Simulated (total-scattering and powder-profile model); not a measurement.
# What X-rays and neutrons weigh differently in Mg₃BiSb

Mg₃BiSb, trigonal, space group P3m1 (No. 156), a = 4.664 Å and c = 7.360 Å (computed by DFT). Both functions were computed from this structure, cut at Q = 27 Å⁻¹.

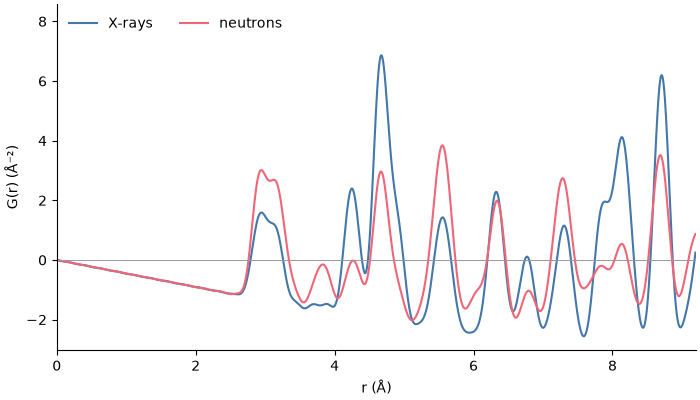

Every pair of atoms contributes at the same distance to both curves, but not with the same weight, since it counts by the product of what both atoms scatter. Bi–Bi pairs, nearest at 4.66 Å, have a weight of 5.96 with X-rays and 1.99 with neutrons (1 would be a pair of average scatterers). X-rays weigh atoms by their electrons (Bi 83, Sb 51 and Mg 12), neutrons by nuclear scattering lengths (Bi 8.5 fm, Sb 5.6 fm and Mg 5.4 fm). The run says nothing on whether this crystal structure is the stable one.
